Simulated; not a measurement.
# Absorption coefficient of AgI

AgI in the hexagonal space group P6₃mc, with a = 4.590 Å and c = 7.520 Å. The run used PBE, from independent transitions between the bands, on a mesh of 3 × 3 × 2 k-points, with Gaussian lines of 0.25 eV full width. The curve follows from the dielectric function for the field along the optic axis.

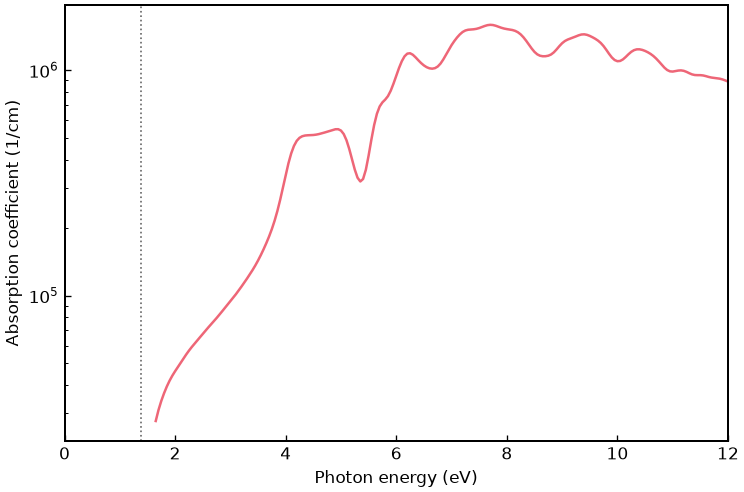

The dotted line marks the smallest vertical gap on the mesh, 1.38 eV. The absorption curve is drawn from 1.6 eV on, since nearer the gap the width of the lines shapes it. At 2.5 eV the coefficient is 68000 per cm, so the intensity falls to 1/e within 148 nm.

Weak waves in the curves can still stem from the k-mesh. Excitons are missing, so measured absorption is stronger near its onset. Local fields are left out too. PBE as a rule gives too small a gap, while the missing spin–orbit coupling, sizeable for I, as a rule widens it.

Values given without a source come from calculations.

Run time: 17 s on 4 threads of Arm Neoverse V2, shared host (SCF and optical response, PBE, AgI, 4 atoms, k-mesh 6×6×3, cutoff 420 eV, dense mesh 3×3×2).
